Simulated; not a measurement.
# MoS₂: slide and opening across a plane

A grid of calculations on MoS2 (R-3m, No. 166; 9 atoms in the cell), to see where the energy is lowest and how it rises around there.

The COD entry's cell or inner coordinates are ideal or old and differ from later refinements, so a difference from it is no clean test against experiment.

Program: an electronic-structure code. Level of theory: DFT PBE+D3(BJ), scalar-relativistic, plane waves, PAW. These are calculated values, not measurements.

16 further runs of the same task are left out: 16 set aside as unsound or not needed.

## (1) The structure to begin with

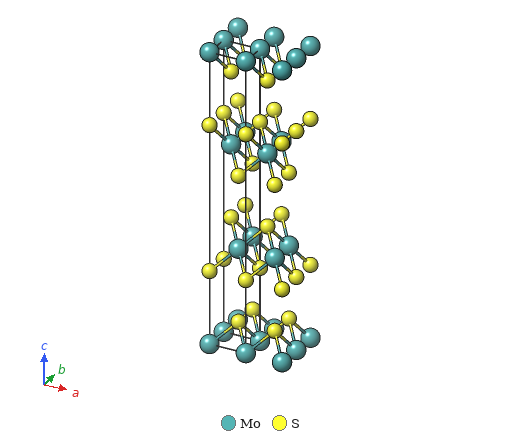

Start, viewed slightly off an axis; molybdenum teal, sulfur yellow. 2×2×1 cells are drawn. Atoms on the faces are drawn again on the opposite ones. The cell drawn here is the conventional one.

Structure file:

```cif
data_structure
_symmetry_space_group_name_H-M 'R-3m:H'
_symmetry_Int_Tables_number 166
_cell_length_a 3.1710
_cell_length_b 3.1710
_cell_length_c 18.3450
_cell_angle_alpha 90.000
_cell_angle_beta 90.000
_cell_angle_gamma 120.000
_cell_volume 159.75
loop_
_atom_site_label
_atom_site_type_symbol
_atom_site_symmetry_multiplicity
_atom_site_Wyckoff_symbol
_atom_site_fract_x
_atom_site_fract_y
_atom_site_fract_z
_atom_site_occupancy
Mo1 Mo 3 a 0.00000 0.00000 0.00000 1
S1 S 6 c 0.00000 0.00000 0.75000 1
```

The structure comes from the Crystallography Open Database.

## (2) Probe: one point at the start

Contents of input.yaml:

```yaml
crystal:
  lattice:
    - [1.5855007458, 0.9153892824, 6.115]
    - [-1.5855007458, 0.9153892824, 6.115]
    - [0.0, -1.8307785648, 6.115]
  atoms:
    - { symbol: Mo, position: [0.0, 0.0, 0.0], spin: 1.0 }
    - { symbol: S, position: [0.75, 0.75, 0.75] }
    - { symbol: S, position: [0.25, 0.25, 0.25] }
basis:
  ecutwfc: 420
kpoints:
  mp_grid: { grid: [6, 6, 6] }
hamiltonian:
  xc: pbe
  dispersion: d3bj
scf:
  occupations: { method: gaussian, width: 0.1 }
  lower_state_search: "off"
output:
  forces: true
  stress: true
  eigenvalues: true
  populations: true
magnetization:
  spin_polarized: true
```

Started as:

```sh
> dft run input.yaml --threads 4 --pin off --max-ram 8192MiB --backend cpu --events-out ev --progress --plain --runs-dir out
```

The log of the run, cut to the lines that bear on the results:

```text
[...]
SCF converged after 16 iterations
Magnetization: -0.0000 μB (13.0000 up, 13.0000 down)
Absolute magnetization: 0.0000 μB (∫|ρ↑−ρ↓|, with the PAW one-centre terms)
Spin contamination: 0.0000 ħ² per cell (⟨S²⟩ above its minimum at these occupations)
Per-site moments (μB) at R_I (Å): [(-2.164055628959681e-7, 0.9838645337942392), (1.6709048689098688e-7, 0.9838645337942392), (1.670904868940089e-7, 0.9838645337942398)]
Free energy (F): -6763.219180 eV
[...]
E sigma→0 (E₀):  -6763.217837 eV
Entropy (-TS):   -0.002687 eV (-0.896 meV/atom)
Fermi energy:    11.044559 eV
[...]
--- Forces (eV/Å), atoms counted from 1 ---
  atom   1  Mo     0.00000000     0.00000000     0.00000000
  atom   2  S      0.00000000    -0.00000000     0.94963540
  atom   3  S      0.00000000     0.00000000    -0.94963540
[...]
--- Stress (GPa, compression-positive) ---
        2.801550       0.000000       0.000000
        0.000000       2.801550       0.000000
        0.000000       0.000000       6.395768
  P = ⅓ Tr σ = 3.9996 GPa (39.996 kbar)
--- Band table (eV; the first three rows and the last of 64) ---
  k-point 0 ↑: bands = ["-50.6033", "-24.6721", "-24.5923", "-24.5923", "-3.9828", "-2.3442", "4.1367", "6.9862", "6.9862", "9.4336", "9.9730", "10.1535", "10.1535", "10.9612", "10.9612", "14.5841", "14.5841", "17.2823"]
[...]
--- Löwdin populations: 3 sites ---
  site symbol       q [e]    m [muB]
     0     Mo     13.6642    -0.0000
     1      S      6.0675     0.0000
     2      S      6.0675     0.0000
  spilling = 0.007720 (of n_electrons = 26.000000)
```

Run time: 3 s. Hardware: 4 threads of Intel Xeon at 2.70GHz, shared host; peak memory 0.39 GiB.

Site by site:

```csv
atom,Löwdin electrons
Mo1,13.66
S2,6.07
S3,6.07
```

The Löwdin counts miss 0.20 of the 26 electrons, which the atomic orbitals do not span, so they are no charges.

From the probe: pressure 4.0 GPa, largest force 0.95 eV/Å, gap on this mesh none (metal). Stress or forces are large, so a loose relaxation on a coarse mesh comes first.

## (3) A loose first relaxation

Contents of input.yaml:

```yaml
crystal:
  lattice:
    - [1.5855007458, 0.9153892824, 6.115]
    - [-1.5855007458, 0.9153892824, 6.115]
    - [0.0, -1.8307785648, 6.115]
  atoms:
    - { symbol: Mo, position: [0.0, 0.0, 0.0] }
    - { symbol: S, position: [0.75, 0.75, 0.75] }
    - { symbol: S, position: [0.25, 0.25, 0.25] }
basis:
  ecutwfc: 420
kpoints:
  mp_grid: { grid: [9, 9, 9] }
hamiltonian:
  xc: pbe
  dispersion: d3bj
scf:
  occupations: { method: gaussian, width: 0.1 }
output:
  forces: true
  stress: true
  eigenvalues: true
relax:
  adjacent_minimum: "off"
  f_tol: 0.05
  max_steps: 80
  cell: { stress_tol: 0.5 }
```

Started as:

```sh
> dft run input.yaml --threads 4 --pin off --max-ram 8192MiB --backend cpu --events-out ev --progress --plain --runs-dir out
```

The log of the run:

```text
Warning: RAYON_NUM_THREADS=4 ignored (pool sized by the plan → 4); use --threads N
basis.fft_grid_basis auto: the FFT boxes are laid along the combinations [[1, 0, -1], [0, 1, -1], [0, 0, 1]] of the cell's own vectors, 3.171, 3.171 and 6.383 Å long. The dense box has 24×24×45 points. Along the cell's own vectors, as sized, it would have 45×45×45, 3.52 times as many. Of the 12 symmetry operations that the crystal satisfies within crystal.symmetry.tolerance (time reversal apart; of a slab, those that keep its plane) the dense box along the cell's own vectors carries 12, and the one as laid loses 8 of those. basis.fft_grid_basis: typed keeps the cell's own vectors: state it where this run's energies or levels are differenced outside the engine with another run's, or held beside a run that keeps those vectors.
Engine: dft, x86_64-unknown-linux-gnu
Pseudopotentials: kind: paw
Pseudopotential: Mo, paw, valence charge 14, recommended cutoff 420 eV (normal), Mo.paw
Pseudopotential: S, paw, valence charge 6, recommended cutoff 420 eV (normal), S.paw
Functional definition: PBE
  parameter kappa = 0.804
  parameter beta = 0.06672455060314922
  exchange = pbe_x(kappa = kappa, mu = beta*pi^2/3)
  correlation = pbe_c(beta = beta)
Crystal: 3 atoms, lattice volume = 53.250 Å³
Basis set: ecut = 420 eV, 1023 PW (Γ), FFT grids on a1−a3, a2−a3, a3, exchange–correlation on 48×48×90 points (8 copies of the dense FFT grid, shifted against one another)
Bands: 17, of which v1, the nominal top of the filled ones, is band 13 counted from 1 (12 counted from 0)
Symmetry: 12 space group operations
Space group: R-3m (ITA 166), of the structure as read, at distance tolerance 3.8e-5 Å
k-points: 85 of 729
Non-local potential: Mo, projectors of the file, l = 0: 3, l = 1: 2, l = 2: 2, l = 3: 1
Non-local potential: S, projectors of the file, l = 0: 2, l = 1: 2, l = 2: 2
PAW form: soft (Blöchl's): semilocal exchange-correlation on the pseudo side does not see the compensation charge
PAW one-centre angular grid: Mo, 590 points (default); XC on 64 Gauss nodes
PAW one-centre angular grid: S, 110 points (default); XC on 64 Gauss nodes
Initial density: superposition of atomic densities (neutral atoms: chi_scale 0, normalization atom), corrected by the library's trained network
Initial wavefunctions: pseudopotential atomic-orbital guess
Functional: x = pbe(κ = 0.804, μ = 0.2195149727645171), c = pbe(β = 0.06672455060314922)
SCF iter   1: F=—  HF=-6763.192698 eV  |F-HF|=—  |Δ(HF+E_count)|=         —  Δρ=6.21e-3  dr2=2.16e-2  ethr=1.77e-3  ⟨swp⟩=5.5  Hψ=7690  notcnv=0
preconditioner: auto → LDOS  [metal: Δε(μ)=0.099 eV  Ē_g=8.131 eV  σ=0.100 eV  W_gap=0.43  n_scr=16 (ndim 8)  ℏωp=21.6 eV  f_vac=0.014  D(μ)=0.81/eV (n_scr^D=2)  β→1.0]
SCF iter   2: F=—  HF=-6763.194234 eV  |F-HF|=—  |Δ(HF+E_count)|=   1.54e-3  Δρ=4.26e-3  dr2=2.92e-2  ethr=8.32e-5  ⟨swp⟩=2.1  Hψ=3064  notcnv=0
SCF iter   3: F=—  HF=-6763.189369 eV  |F-HF|=—  |Δ(HF+E_count)|=   4.86e-3  Δρ=6.62e-4  dr2=6.39e-4  ethr=8.32e-5  ⟨swp⟩=2.0  Hψ=1998  notcnv=0
SCF iter   4: F=—  HF=-6763.189272 eV  |F-HF|=—  |Δ(HF+E_count)|=   9.73e-5  Δρ=1.36e-4  dr2=7.21e-6  ethr=2.46e-6  ⟨swp⟩=2.1  Hψ=1983  notcnv=0
SCF iter   5: F=—  HF=-6763.189278 eV  |F-HF|=—  |Δ(HF+E_count)|=   6.25e-6  Δρ=2.13e-5  dr2=1.57e-7  ethr=2.77e-8  ⟨swp⟩=2.2  Hψ=2243  notcnv=0
SCF iter   6: F=-6763.189278 eV  HF=-6763.189278 eV  |F-HF|=2.43e-8  |Δ(HF+E_count)|=   4.42e-8  Δρ=6.93e-6  dr2=3.16e-8  ethr=3.85e-10  ⟨swp⟩=6.3  Hψ=6929  notcnv=0
SCF 1 converged in 6 iterations: F = -6763.189278 eV  dr2 = 3.16e-8
relax step   1: F+E_penalty+E_count = -6763.18927806 eV  Δ(F+E_penalty+E_count) = +0.000e0 eV  max|allowed force component| = 9.958e-1 eV/Å  Δτ_max = 0.0000 Å  P = +3.946 GPa  Ω = 53.250 Å³  (6 SCF iters, dr2 threshold 1.00e-7 eV, accepted)
Crystal: 3 atoms, lattice volume = 48.516 Å³
Basis set: ecut = 420 eV, 961 PW (Γ), FFT grids on a1−a3, a2−a3, a3, exchange–correlation on 48×48×90 points (8 copies of the dense FFT grid, shifted against one another)
Initial density: handed on by an earlier stage of this run
Initial wavefunctions: those handed on with the density
iter 1 solved again at ethr=2.43e-4 eV; its pass at ethr=3.10e-3 eV (dr2=6.33e-2 eV) is discarded
SCF iter   1: F=—  HF=-6763.251102 eV  |F-HF|=—  |Δ(HF+E_count)|=         —  Δρ=1.20e-2  dr2=6.34e-2  ethr=2.43e-4  ⟨swp⟩=1.0  Hψ=8853  notcnv=0
preconditioner: auto → Kerker (q_TF=auto, 2.459 Å⁻¹)  [metal: Δε(μ)=0.061 eV  Ē_g=8.118 eV  σ=0.100 eV  W_gap=0.33  n_scr=16 (ndim 8)  ℏωp=22.6 eV  f_vac=0.000  D(μ)=1.02/eV (n_scr^D=2)]
SCF iter   2: F=—  HF=-6763.241061 eV  |F-HF|=—  |Δ(HF+E_count)|=   1.00e-2  Δρ=6.96e-3  dr2=2.28e-2  ethr=2.43e-4  ⟨swp⟩=1.0  Hψ=1446  notcnv=0
SCF iter   3: F=—  HF=-6763.236384 eV  |F-HF|=—  |Δ(HF+E_count)|=   4.68e-3  Δρ=1.24e-3  dr2=1.12e-3  ethr=8.75e-5  ⟨swp⟩=2.0  Hψ=1996  notcnv=0
SCF iter   4: F=—  HF=-6763.236388 eV  |F-HF|=—  |Δ(HF+E_count)|=   4.14e-6  Δρ=3.08e-4  dr2=1.15e-4  ethr=4.32e-6  ⟨swp⟩=2.5  Hψ=2243  notcnv=0
SCF iter   5: F=—  HF=-6763.236406 eV  |F-HF|=—  |Δ(HF+E_count)|=   1.75e-5  Δρ=9.43e-5  dr2=1.22e-5  ethr=4.41e-7  ⟨swp⟩=2.1  Hψ=1978  notcnv=0
SCF iter   6: F=-6763.236410 eV  HF=-6763.236410 eV  |F-HF|=1.17e-7  |Δ(HF+E_count)|=   3.90e-6  Δρ=1.79e-5  dr2=1.68e-7  ethr=1.15e-9  ⟨swp⟩=5.0  Hψ=7917  notcnv=0
SCF 2 converged in 6 iterations: F = -6763.236410 eV  dr2 = 1.68e-7
relax step   2: F+E_penalty+E_count = -6763.23640965 eV  Δ(F+E_penalty+E_count) = -4.713e-2 eV  max|allowed force component| = 3.692e-1 eV/Å  Δτ_max = 0.1835 Å  P = +0.872 GPa  Ω = 48.516 Å³  energy of the carried Pulay correction = +5.994e-4 eV  (6 SCF iters, dr2 threshold 3.00e-7 eV, accepted)
Crystal: 3 atoms, lattice volume = 51.119 Å³
Basis set: ecut = 420 eV, 997 PW (Γ), FFT grids on a1−a3, a2−a3, a3, exchange–correlation on 48×48×90 points (8 copies of the dense FFT grid, shifted against one another)
iter 1 solved again at ethr=8.02e-5 eV; its pass at ethr=3.10e-3 eV (dr2=2.08e-2 eV) is discarded
SCF iter   1: F=—  HF=-6763.267825 eV  |F-HF|=—  |Δ(HF+E_count)|=         —  Δρ=5.76e-3  dr2=2.09e-2  ethr=8.02e-5  ⟨swp⟩=1.0  Hψ=9055  notcnv=0
preconditioner: auto → Kerker (q_TF=auto, 2.438 Å⁻¹)  [metal: Δε(μ)=0.036 eV  Ē_g=8.015 eV  σ=0.100 eV  W_gap=0.19  n_scr=16 (ndim 8)  ℏωp=22.0 eV  f_vac=0.006  D(μ)=1.01/eV (n_scr^D=2)]
SCF iter   2: F=—  HF=-6763.264783 eV  |F-HF|=—  |Δ(HF+E_count)|=   3.04e-3  Δρ=3.27e-3  dr2=7.81e-3  ethr=8.02e-5  ⟨swp⟩=1.0  Hψ=1445  notcnv=0
SCF iter   3: F=—  HF=-6763.263295 eV  |F-HF|=—  |Δ(HF+E_count)|=   1.49e-3  Δρ=6.77e-4  dr2=5.20e-4  ethr=3.00e-5  ⟨swp⟩=2.0  Hψ=1959  notcnv=0
SCF iter   4: F=—  HF=-6763.263314 eV  |F-HF|=—  |Δ(HF+E_count)|=   1.84e-5  Δρ=1.83e-4  dr2=3.68e-5  ethr=2.00e-6  ⟨swp⟩=2.1  Hψ=2039  notcnv=0
SCF iter   5: F=—  HF=-6763.263364 eV  |F-HF|=—  |Δ(HF+E_count)|=   5.09e-5  Δρ=5.17e-5  dr2=3.21e-6  ethr=1.42e-7  ⟨swp⟩=2.0  Hψ=2045  notcnv=0
SCF iter   6: F=-6763.263367 eV  HF=-6763.263367 eV  |F-HF|=8.04e-8  |Δ(HF+E_count)|=   2.14e-6  Δρ=9.02e-6  dr2=4.17e-8  ethr=1.15e-9  ⟨swp⟩=4.1  Hψ=7062  notcnv=0
SCF 3 converged in 6 iterations: F = -6763.263367 eV  dr2 = 4.17e-8
relax step   3: F+E_penalty+E_count = -6763.26336669 eV  Δ(F+E_penalty+E_count) = -2.696e-2 eV  max|allowed force component| = 4.438e-2 eV/Å  Δτ_max = 0.0797 Å  P = -0.097 GPa  Ω = 51.119 Å³  energy of the carried Pulay correction = +2.631e-4 eV  (6 SCF iters, dr2 threshold 3.00e-7 eV, accepted)
Initial wavefunctions: pseudopotential atomic-orbital guess (no wavefunctions were taken with the density)
iter 1 solved again at ethr=1.89e-7 eV; its pass at ethr=3.10e-3 eV (dr2=4.92e-5 eV) is discarded
SCF iter   1: F=—  HF=-6763.263081 eV  |F-HF|=—  |Δ(HF+E_count)|=         —  Δρ=5.64e-5  dr2=2.66e-7  ethr=1.89e-7  ⟨swp⟩=3.2  Hψ=11701  notcnv=0
preconditioner: auto → Kerker (q_TF=auto, 2.438 Å⁻¹)  [metal: Δε(μ)=0.044 eV  Ē_g=8.017 eV  σ=0.100 eV  W_gap=0.24  n_scr=16 (ndim 8)  ℏωp=22.0 eV  f_vac=0.004  D(μ)=1.03/eV (n_scr^D=2)]
SCF iter   2: F=—  HF=-6763.263116 eV  |F-HF|=—  |Δ(HF+E_count)|=   3.48e-5  Δρ=2.99e-5  dr2=8.14e-8  ethr=1.02e-9  ⟨swp⟩=2.4  Hψ=2453  notcnv=0
SCF iter   3: F=—  HF=-6763.263116 eV  |F-HF|=—  |Δ(HF+E_count)|=   9.19e-8  Δρ=2.49e-6  dr2=3.99e-9  ethr=3.13e-10  ⟨swp⟩=2.0  Hψ=2504  notcnv=0
iter 4 did not close the SCF: its close was put off for the readings that it lacked (scf_convergence_deferred on its scf_iter line)
SCF iter   4: F=-6763.263116 eV  HF=-6763.263116 eV  |F-HF|=9.18e-10  |Δ(HF+E_count)|=   6.05e-9  Δρ=9.71e-7  dr2=7.94e-10  ethr=1.53e-11  ⟨swp⟩=2.0  Hψ=2072  notcnv=0
iter 5 did not close the SCF: its close was put off for the readings that it lacked (scf_convergence_deferred on its scf_iter line)
SCF iter   5: F=-6763.263116 eV  HF=-6763.263116 eV  |F-HF|=1.00e-11  |Δ(HF+E_count)|=   1.12e-9  Δρ=2.32e-7  dr2=6.24e-11  ethr=3.05e-12  ⟨swp⟩=2.0  Hψ=2176  notcnv=0
SCF iter   6: F=-6763.263116 eV  HF=-6763.263116 eV  |F-HF|=5.46e-12  |Δ(HF+E_count)|=  2.18e-11  Δρ=8.37e-8  dr2=1.26e-11  ethr=1.00e-12  ⟨swp⟩=2.0  Hψ=3964  notcnv=0
SCF 4 converged in 6 iterations: F = -6763.263116 eV  dr2 = 1.26e-11
relax step   4: F+E_penalty+E_count = -6763.26311632 eV  Δ(F+E_penalty+E_count) = +2.504e-4 eV  max|allowed force component| = 4.443e-2 eV/Å  Δτ_max = 0.0000 Å  P = -0.097 GPa  Ω = 51.119 Å³  stress off target by 2.59e-1 GPa  SCF on the basis re-selected at this cell (its energy is not comparable with the rows above)  (6 SCF iters)
basis re-selected at this cell: Δ(F+E_penalty+E_count) = +2.504e-4 eV, ΔP = +0.000 GPa vs the last step (what re-selecting the basis moved, of the pressure what is left beyond the Pulay correction that the steps carried, after the strain that the cell walked since its last selection, with what the two solves' SCF thresholds leave and, on support functions, any second-order correction that the steps lacked; it is no measure of the basis error at this ecutwfc). This SCF's stress stands 2.59e-1 GPa from its target on what of the cell is left free (relax.cell.stress_tol is 5.00e-1 GPa) and its largest allowed force component is 4.44e-2 eV/Å (relax.f_tol is 5.00e-2 eV/Å): within both
SCF converged after 6 iterations
Free energy (F): -6763.263116 eV
Harris-Foulkes:  -6763.263116 eV  (|F-HF|=5.46e-12)
Internal energy: -6763.257953 eV  (E = F + TS)
E sigma→0 (E₀):  -6763.260535 eV
Entropy (-TS):   -0.005163 eV (-1.721 meV/atom)
Fermi energy:    11.788205 eV
--- Per-component energies (eV) ---
  E_band       = -135.595647
  E_kinetic    = 656.518117
  E_local      = -1790.475361  (includes V_loc(G=0)·N_el)
  E_nonlocal   = 199.603038
  E_hartree    = 678.661497
  E_xc         = -378.525762
  E_vxc        = -405.083713  (∫ρ·V_xc dr)
  E_paw        = -4401.628554  (= ΣΔE_a)
  E_vpaw       = -153.480880  (= ΣTr[D̂ρ^β])
  E_aug_tail   = 0.000044  (compensation charges beyond the density's cutoff)
  E_ewald      = -1726.073869
  E_disp       = -1.337103  (pairwise vdW)
  E_smearing   = -0.005163  (= −TS)
  E_closure    = -0.000000  (closes the sum)
  Σ components = -6763.263116   (vs F -6763.263116, Δ=0.00e0)
--- Forces (eV/Å), atoms counted from 1 ---
  atom   1  Mo    -0.00000000     0.00000000    -0.00000000
  atom   2  S     -0.00000000    -0.00000000     0.04443336
  atom   3  S      0.00000000     0.00000000    -0.04443336
  max |Σ_I F_I| component: 1.39e-17 eV/Å
--- Stress (GPa, compression-positive) ---
       -0.258551       0.000000       0.000000
        0.000000      -0.258551       0.000000
        0.000000       0.000000       0.226996
  P = ⅓ Tr σ = -0.0967 GPa (-0.967 kbar)
--- Band table (eV; the first three rows and the last of 85) ---
  k-point 0: bands = ["-49.8589", "-23.9427", "-23.8037", "-23.8037", "-3.3590", "-1.6527", "4.6676", "8.0885", "8.0885", "10.3367", "10.4001", "11.0123", "11.0123", "11.8572", "11.8572", "15.0200", "15.0200"]
  k-point 1: bands = ["-49.8538", "-23.9329", "-23.8536", "-23.8151", "-3.1552", "-1.6074", "4.9352", "7.6328", "8.1883", "9.9444", "10.2611", "10.4664", "10.7382", "11.9768", "12.3853", "14.5933", "14.9060"]
  k-point 2: bands = ["-49.8408", "-23.9784", "-23.9077", "-23.8438", "-2.6013", "-1.4678", "5.5590", "7.0411", "8.1484", "8.2668", "9.9984", "10.0644", "10.3010", "12.2919", "12.8214", "14.7290", "14.8225"]
  k-point 84: bands = ["-49.8538", "-23.9330", "-23.8536", "-23.8151", "-2.7063", "-2.2464", "6.2827", "6.9067", "8.2335", "8.7020", "9.9169", "10.4193", "11.2337", "12.2070", "12.5053", "14.6530", "15.1788"]
--- Relaxed structure (3 steps of the walk, 3 accepted, 1 SCFs on fresh bases) ---
  F+E_penalty+E_count = -6763.26311632 eV   max|allowed force component| = 4.443e-2 eV/Å   (the final SCF, on the basis selected at the relaxed cell)
  cell:  # Å, volume = 51.1186 Å³
    - [1.571710558247791, 0.9074275138925383, 5.973691158820121]
    - [-1.571710558247791, 0.9074275138925383, 5.973691158820121]
    - [-3.0453783832910838e-33, -1.8148550277850777, 5.973691158820121]
  atoms:
    - { symbol: Mo, position: [-5.043258947147981e-19, -5.043258947147983e-19, -5.043258947147979e-19] }
    - { symbol: S, position: [0.7556572378430773, 0.7556572378430773, 0.7556572378430774] }
    - { symbol: S, position: [0.24434276215692285, 0.24434276215692285, 0.24434276215692288] }
```

Run time: 6.4 s. Hardware: 4 threads of Intel Xeon at 2.70GHz, shared host; peak memory 0.45 GiB.

The steps of the relaxation:

| step | E - E(step 1) (eV/cell) | largest force component (eV/Å) | pressure (GPa) | volume (Å³) |
| --- | --- | --- | --- | --- |
| 1 | 0.0000 | 0.9958 | 3.95 | 53.25 |
| 2 | -0.0471 | 0.3692 | 0.87 | 48.52 |
| 3 | -0.0741 | 0.0444 | -0.10 | 51.12 |
| 4 | -0.0738 | 0.0444 | -0.10 | 51.12 |

Step 1 is the start. Step 4 repeats the geometry before it on a plane-wave basis chosen anew for that cell, so its energy need not be comparable with the rows above.

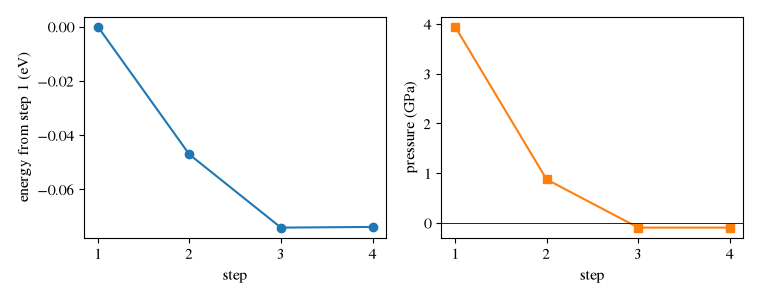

Energy and pressure along the relaxation.

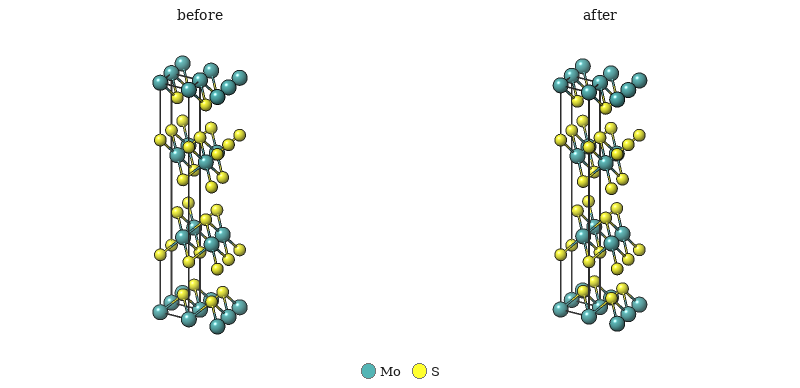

Before and after, at one scale.

Lengths and angles in the start's conventional setting:

|  | before | after | change |
| --- | --- | --- | --- |
| a (Å) | 3.171 | 3.143 | -0.9 % |
| b (Å) | 3.171 | 3.143 | -0.9 % |
| c (Å) | 18.345 | 17.921 | -2.3 % |
| volume (Å³/atom) | 17.75 | 17.04 | -4.0 % |
| shortest distance (Å) | 2.385 | 2.416 | +1.3 % |
| space group (0.01 Å) | R-3m | R-3m | same |

The run keeps the 12 symmetry operations of the start, so it could not have lowered the symmetry.

(Part 1 of 3 ends here.)
